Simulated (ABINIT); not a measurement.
# Li2O (Fm-3m): a self-consistent loop beyond G0W0, cycle by cycle, part 3 of 3

Wanted: G0W0 and self-consistent gaps of Li2O (Fm-3m), with the cost of the cycles.

ABINIT 10.8.3; LDA and many-body steps on it, plane waves. Known limits of the many-body steps: not at the basis limit; coarse k mesh.

So far. Step 10 (evGW, cycle 1): Against G0W0 in ABINIT (4×4×4 mesh, 35 bands, screening to 130.6 eV, Godby-Needs plasmon pole), the gap moves by +1.127 eV. Step 13 (evGW, cycle 2): Against the cycle before, the gap moves by +0.122 eV.

## (15) Screening, 4×4×4 mesh, 35 bands, screening to 130.6 eV

This step: RPA screening on LDA from quasiparticle energies, plane waves, norm-conserving pseudopotentials.

File run.abi:

```
acell 3*1.0 Angstrom
rprim 
  -0.000000000000 2.305000000000 2.305000000000
  2.305000000000 0.000000000000 2.305000000000
  2.305000000000 2.305000000000 -0.000000000000
ntypat 2
znucl 3 8
natom 3
typat 1 1 2
xred 
  0.250000000000 0.250000000000 0.250000000000
  0.750000000000 0.750000000000 0.750000000000
  0.000000000000 0.000000000000 0.000000000000
pp_dirpath "pseudos"
pseudos "Li.upf, O.upf"
ecut 36
ngkpt 4 4 4
nshiftk 1
shiftk 0 0 0
kptopt 1
chksymbreak 0
istwfk *1
occopt 1
irdwfk 1
optdriver 3
nband 35
ecuteps 4.8
inclvkb 2
awtr 1
symchi 1
irdqps 1
gwcalctyp 10
nqptdm 7
qptdm 
  0.2500000000 0.0000000000 0.0000000000
  0.5000000000 0.0000000000 0.0000000000
  0.2500000000 0.2500000000 0.0000000000
  0.5000000000 0.2500000000 0.0000000000
  -0.2500000000 0.2500000000 0.0000000000
  0.5000000000 0.5000000000 0.0000000000
  -0.2500000000 0.5000000000 0.2500000000
indata_prefix "in"
outdata_prefix "out"
tmpdata_prefix "tmp"
```

File mrgscr.stdin:

```
2
merged
q0_SCR
out_SCR
1
```

On the command line:

```console
OMP_NUM_THREADS=1 mpirun -n 4 abinit run.abi > log; mrgscr < mrgscr.stdin
```

Numbers of over 12 decimals in the logs are rounded to 6 here.

The program printed:

```text
.Version 10.8.3 of ABINIT. v10.8.2 released Aug 2026.

 Symmetries : space group Fm -3 m (#225); Bravais cF (face-center cubic)
[... echo of the input left out ...]
== DATASET  1 ==================================================================
-   mpi_nproc: 4, omp_nthreads: 1 (-1 if OMP is not activated)

--- !DatasetInfo
iteration_state: {dtset: 1, }
dimensions: {natom: 3, nkpt: 8, mband: 35, nsppol: 1, nspinor: 1, nspden: 1, mpw: 1724, }
cutoff_energies: {ecut:  36.0, pawecutdg:  -1.0, }
[...]
q-point number  1        q = ( 0.250000, 0.000000, 0.000000) [r.l.u.]
--------------------------------------------------------------------------------
[... chi0 elements left out ...]
  Average fulfillment of the sum rule on Im[epsilon] for q-point    2 :     80.52  [%]

--------------------------------------------------------------------------------
  q-point number  2        q = ( 0.500000, 0.000000, 0.000000) [r.l.u.]
--------------------------------------------------------------------------------
[... chi0 elements left out ...]
  Average fulfillment of the sum rule on Im[epsilon] for q-point    3 :     70.59  [%]

 [... 5 further q-points ...]
```

The job ended after 3.7 s (4 MPI ranks of Arm Neoverse V1, shared host; peak memory 0.36 GiB).

Numbers from this step:

- plasma frequency: 25.99 eV
- plane waves in the screening matrix: 65

This screening reads the quasiparticle levels of the cycle before.

## (16) evGW, cycle 3

This step: evGW on LDA, plane waves, norm-conserving pseudopotentials.

Edit run.abi of step 15 so:

```diff
@@ -24,12 +24,10 @@
 irdwfk 1
-optdriver 3
+optdriver 4
 nband 35
-ecuteps 4.8
-inclvkb 2
-awtr 1
-symchi 1
-irdqps 1
 gwcalctyp 10
-nqptdm 7
-qptdm 
+ecutsigx 36
+symsigma 1
+nkptgw 8
+kptgw 
+  0.0000000000 0.0000000000 0.0000000000
   0.2500000000 0.0000000000 0.0000000000
@@ -41,2 +39,15 @@
   -0.2500000000 0.5000000000 0.2500000000
+bdgw 
+  1 10
+  1 10
+  1 10
+  1 10
+  1 10
+  1 10
+  1 10
+  1 10
+ecuteps 4.8
+irdscr 1
+ppmodel 1
+irdqps 1
 indata_prefix "in"
```

On the command line:

```console
OMP_NUM_THREADS=1 mpirun -n 4 abinit run.abi > log
```

The program printed:

```text
.Version 10.8.3 of ABINIT. v10.8.2 released Aug 2026.

 Symmetries : space group Fm -3 m (#225); Bravais cF (face-center cubic)
[... echo of the input left out ...]
== DATASET  1 ==================================================================
-   mpi_nproc: 4, omp_nthreads: 1 (-1 if OMP is not activated)

--- !DatasetInfo
iteration_state: {dtset: 1, }
dimensions: {natom: 3, nkpt: 8, mband: 35, nsppol: 1, nspinor: 1, nspden: 1, mpw: 1724, }
cutoff_energies: {ecut:  36.0, pawecutdg:  -1.0, }
[...]
.  kptgw no:  3; Maximum DeltaE = (   0.083  -0.095) for band index:  3
[...]
.  kptgw no:  7; Maximum DeltaE = (  -0.231  -0.034) for band index:  3
.  kptgw no:  8; Maximum DeltaE = (  -0.013  -0.049) for band index:  3

== END DATASET(S) ==============================================================
================================================================================

 -outvars: echo values of variables after computation  --------
           etotal      0.0000000000E+00
            nband          35
             nkpt           8
          spgroup         225
 [... the other variables as echoed above ...]

 Calculation completed.
```

The job ended after 9.3 s (4 MPI ranks; peak memory 0.62 GiB).

Numbers from this step:

```yaml
quasiparticle_gap_on_the_mesh: 8.529 eV
gap_of_the_density_functional_on_the_mesh: 4.840 eV
k_of_the_valence_top: 0, 0, 0
k_of_the_conduction_bottom: 0.5, 0.5, 0
least_direct_quasiparticle_gap_on_the_computed_points: 8.992 eV
```

Against the cycle before, the gap moves by +0.017 eV.

## (17) Screening, 4×4×4 mesh, 35 bands, screening to 130.6 eV

This step: RPA screening on LDA, plane waves, norm-conserving pseudopotentials.

File run.abi:

```
acell 3*1.0 Angstrom
rprim 
  -0.000000000000 2.305000000000 2.305000000000
  2.305000000000 0.000000000000 2.305000000000
  2.305000000000 2.305000000000 -0.000000000000
ntypat 2
znucl 3 8
natom 3
typat 1 1 2
xred 
  0.250000000000 0.250000000000 0.250000000000
  0.750000000000 0.750000000000 0.750000000000
  0.000000000000 0.000000000000 0.000000000000
pp_dirpath "pseudos"
pseudos "Li.upf, O.upf"
ecut 36
ngkpt 4 4 4
nshiftk 1
shiftk 0 0 0
kptopt 1
chksymbreak 0
istwfk *1
occopt 1
irdwfk 1
optdriver 3
nband 35
ecuteps 4.8
inclvkb 2
awtr 1
symchi 1
gwcalctyp 10
mbpt_sciss 4.093 eV
nqptdm 1
qptdm 
  0 0 0
indata_prefix "in"
outdata_prefix "out"
tmpdata_prefix "tmp"
```

The program printed:

```text
.Version 10.8.3 of ABINIT. v10.8.2 released Aug 2026.

 Symmetries : space group Fm -3 m (#225); Bravais cF (face-center cubic)
[... echo of the input left out ...]
== DATASET  1 ==================================================================
-   mpi_nproc: 4, omp_nthreads: 1 (-1 if OMP is not activated)

--- !DatasetInfo
iteration_state: {dtset: 1, }
dimensions: {natom: 3, nkpt: 8, mband: 35, nsppol: 1, nspinor: 1, nspden: 1, mpw: 1724, }
cutoff_energies: {ecut:  36.0, pawecutdg:  -1.0, }
[...]
[... chi0 elements left out ...]
 For q-point:  0.000010 0.000020 0.000030
  dielectric constant =   2.3261
  dielectric constant without local fields =   2.4726

  Average fulfillment of the sum rule on Im[epsilon] for q-point    1 :     54.46  [%]
[... wings left out ...]
== END DATASET(S) ==============================================================
================================================================================

 -outvars: echo values of variables after computation  --------
           etotal      0.0000000000E+00
            nband          35
             nkpt           8
          spgroup         225
 [... the other variables as echoed above ...]

 Calculation completed.
```

The job ended after 2.1 s (4 MPI ranks; peak memory 0.1 GiB; 8.2 s of CPU time).

Numbers from this step:

| Quantity | Value |
| --- | --- |
| ε∞ with local fields, on this mesh, along the program's q direction | 2.326 |
| the same without local fields | 2.473 |
| plasma frequency | 25.99 eV |
| plane waves in the screening matrix | 65 |

This screening uses the functional's bands under a rigid shift, the mean opening of the cycle before.

## (18) Screening, 4×4×4 mesh, 35 bands, screening to 130.6 eV

This step: RPA screening on LDA from quasiparticle energies, plane waves, norm-conserving pseudopotentials.

Edit run.abi of step 17 so:

```diff
@@ -30,7 +30,13 @@
 symchi 1
+irdqps 1
 gwcalctyp 10
-mbpt_sciss 4.093 eV
-nqptdm 1
+nqptdm 7
 qptdm 
-  0 0 0
+  0.2500000000 0.0000000000 0.0000000000
+  0.5000000000 0.0000000000 0.0000000000
+  0.2500000000 0.2500000000 0.0000000000
+  0.5000000000 0.2500000000 0.0000000000
+  -0.2500000000 0.2500000000 0.0000000000
+  0.5000000000 0.5000000000 0.0000000000
+  -0.2500000000 0.5000000000 0.2500000000
 indata_prefix "in"
```

mrgscr.stdin is that of step 15.

On the command line:

```console
OMP_NUM_THREADS=1 mpirun -n 4 abinit run.abi > log; mrgscr < mrgscr.stdin
```

The program printed:

```text
.Version 10.8.3 of ABINIT. v10.8.2 released Aug 2026.

 Symmetries : space group Fm -3 m (#225); Bravais cF (face-center cubic)
[... echo of the input left out ...]
== DATASET  1 ==================================================================
-   mpi_nproc: 4, omp_nthreads: 1 (-1 if OMP is not activated)

--- !DatasetInfo
iteration_state: {dtset: 1, }
dimensions: {natom: 3, nkpt: 8, mband: 35, nsppol: 1, nspinor: 1, nspden: 1, mpw: 1724, }
cutoff_energies: {ecut:  36.0, pawecutdg:  -1.0, }
[...]
q-point number  1        q = ( 0.250000, 0.000000, 0.000000) [r.l.u.]
--------------------------------------------------------------------------------
[... chi0 elements left out ...]
  Average fulfillment of the sum rule on Im[epsilon] for q-point    2 :     80.58  [%]

--------------------------------------------------------------------------------
  q-point number  2        q = ( 0.500000, 0.000000, 0.000000) [r.l.u.]
--------------------------------------------------------------------------------
[... chi0 elements left out ...]
  Average fulfillment of the sum rule on Im[epsilon] for q-point    3 :     70.63  [%]

 [... 5 further q-points ...]
```

Run time: 3.7 s. Hardware: 4 MPI ranks; peak memory 0.36 GiB.

This step gave:

| Quantity | Value |
| --- | --- |
| plasma frequency | 25.99 eV |
| plane waves in the screening matrix | 65 |

This screening reads the quasiparticle levels of the cycle before.

## (19) evGW, cycle 4

This step: evGW on LDA, plane waves, norm-conserving pseudopotentials.

Edit run.abi of step 18 so:

```diff
@@ -24,12 +24,10 @@
 irdwfk 1
-optdriver 3
+optdriver 4
 nband 35
-ecuteps 4.8
-inclvkb 2
-awtr 1
-symchi 1
-irdqps 1
 gwcalctyp 10
-nqptdm 7
-qptdm 
+ecutsigx 36
+symsigma 1
+nkptgw 8
+kptgw 
+  0.0000000000 0.0000000000 0.0000000000
   0.2500000000 0.0000000000 0.0000000000
@@ -41,2 +39,15 @@
   -0.2500000000 0.5000000000 0.2500000000
+bdgw 
+  1 10
+  1 10
+  1 10
+  1 10
+  1 10
+  1 10
+  1 10
+  1 10
+ecuteps 4.8
+irdscr 1
+ppmodel 1
+irdqps 1
 indata_prefix "in"
```

On the command line:

```console
OMP_NUM_THREADS=1 mpirun -n 4 abinit run.abi > log
```

The program printed:

```text
.Version 10.8.3 of ABINIT. v10.8.2 released Aug 2026.

 Symmetries : space group Fm -3 m (#225); Bravais cF (face-center cubic)
[... echo of the input left out ...]
== DATASET  1 ==================================================================
-   mpi_nproc: 4, omp_nthreads: 1 (-1 if OMP is not activated)

--- !DatasetInfo
iteration_state: {dtset: 1, }
dimensions: {natom: 3, nkpt: 8, mband: 35, nsppol: 1, nspinor: 1, nspden: 1, mpw: 1724, }
cutoff_energies: {ecut:  36.0, pawecutdg:  -1.0, }
[...]
.  kptgw no:  3; Maximum DeltaE = (  -0.050  -0.069) for band index:  3
[...]
.  kptgw no:  7; Maximum DeltaE = (   0.104  -0.173) for band index:  3
.  kptgw no:  8; Maximum DeltaE = (  -0.015  -0.057) for band index:  3

== END DATASET(S) ==============================================================
================================================================================

 -outvars: echo values of variables after computation  --------
           etotal      0.0000000000E+00
            nband          35
             nkpt           8
          spgroup         225
 [... the other variables as echoed above ...]

 Calculation completed.
```

The job ended after 9.3 s (4 MPI ranks; peak memory 0.62 GiB).

This step gave:

| Item | Value |
| --- | --- |
| quasiparticle gap on the mesh | 8.531 eV |
| gap of the density functional on the mesh | 4.840 eV |
| k of the valence top | 0, 0, 0 |
| k of the conduction bottom | 0.5, 0.5, 0 |
| least direct quasiparticle gap on the computed points | 8.994 eV |

Against the cycle before, the gap moves by +0.002 eV.

## (20) The runs together

Times are wall times on 4 MPI ranks of Arm Neoverse V1, shared host, good to a factor of about two. A run's time includes the screening step that it read.

```
           run   mesh  bands  screening cutoff (eV)  DFT gap (eV)  gap on the mesh (eV)  direct (eV)  ε∞ used   time
          G0W0  4×4×4     35                  130.6         4.840                 7.263        7.702     2.83  6.5 s
evGW0, cycle 1  4×4×4     35                  130.6         4.840                 7.769        8.223     2.83   13 s
evGW0, cycle 2  4×4×4     35                  130.6         4.840                 7.684        8.134     2.83   13 s
evGW0, cycle 3  4×4×4     35                  130.6         4.840                 7.675        8.127     2.83   13 s
 evGW, cycle 1  4×4×4     35                  130.6         4.840                 8.390        8.855     2.41   15 s
 evGW, cycle 2  4×4×4     35                  130.6         4.840                 8.512        8.974     2.34   15 s
 evGW, cycle 3  4×4×4     35                  130.6         4.840                 8.529        8.992     2.33   15 s
 evGW, cycle 4  4×4×4     35                  130.6         4.840                 8.531        8.994     2.33   15 s
```

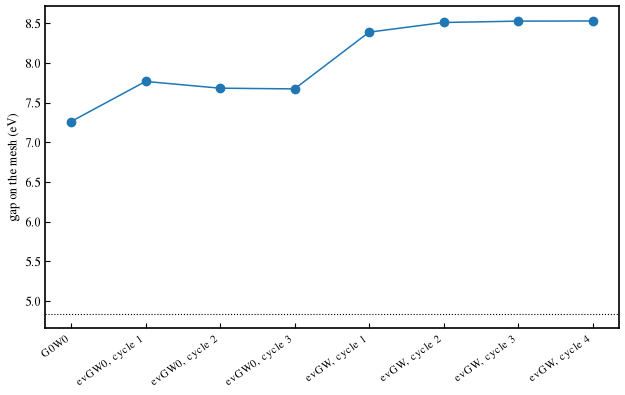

The gap through the cycles; the dotted line is the starting gap.

## (21) Results

| Property | Result |
| --- | --- |
| G0W0 | 7.263 eV |
| evGW0, cycle 1 | 7.769 eV |
| evGW0, cycle 2 | 7.684 eV |
| evGW0, cycle 3 | 7.675 eV |
| evGW, cycle 1 | 8.390 eV |
| evGW, cycle 2 | 8.512 eV |
| evGW, cycle 3 | 8.529 eV |
| evGW, cycle 4 | 8.531 eV |
| known limits | not at the basis limit; coarse k mesh |

What this shows: Only the bands that the input lists are updated; the others, empty or deep, keep the functional's energies or take a rigid shift. The evGW loop starts from the last levels of evGW0, so its cycles and time come on top of those. evGW0 ends at 7.67 eV, +0.41 eV from G0W0, after 3 cycles that took 28 s beside the first screening; the last moved the gap by 0.009 eV. evGW ends at 8.53 eV, +1.27 eV from G0W0, after 4 cycles that took 61 s beside the first screening; the last moved the gap by 0.002 eV. The first cycle of evGW0 takes the full correction, without the factor Z, so it overshoots the one-shot value. Bands and cutoff are finite, so the gap is not at the basis limit. The miss can reach some tenths of an eV and take either sign; the mesh is an error of its own. The 4×4×4 mesh is coarse for this cell, which bears on the long-range parts of exchange and screening. In the updated screening the q = 0 part is built from Kohn-Sham bands under a rigid shift, the other q from the quasiparticle levels.

[Paths, hosts, dates, memory and timing lines, banners, echoed tables and standing remarks are left out of the program output.]

[Logs are printed without paths, hosts, clocks, repeated set-up lines and the standing remarks that a program may print on its own settings, such as how far it seeks lower states.]

[Runs of the session that timed out or met a known fault of the program may be left out.]

[Hosts, paths, dates, database ids (printed as entryN), source tags and the programs' standing remarks are cut or masked in the printed files.]

[G0W0 gaps are taken among the corrected bands and points alone; a level outside them can change the order at an edge.]

[Where the unnamed code stands beside ABINIT at settings called matched, ABINIT's density can come from a denser mesh and the files from another edition; pairs whose starting gaps differed by over 0.03 eV were left out, so agreement reads better than it is.]
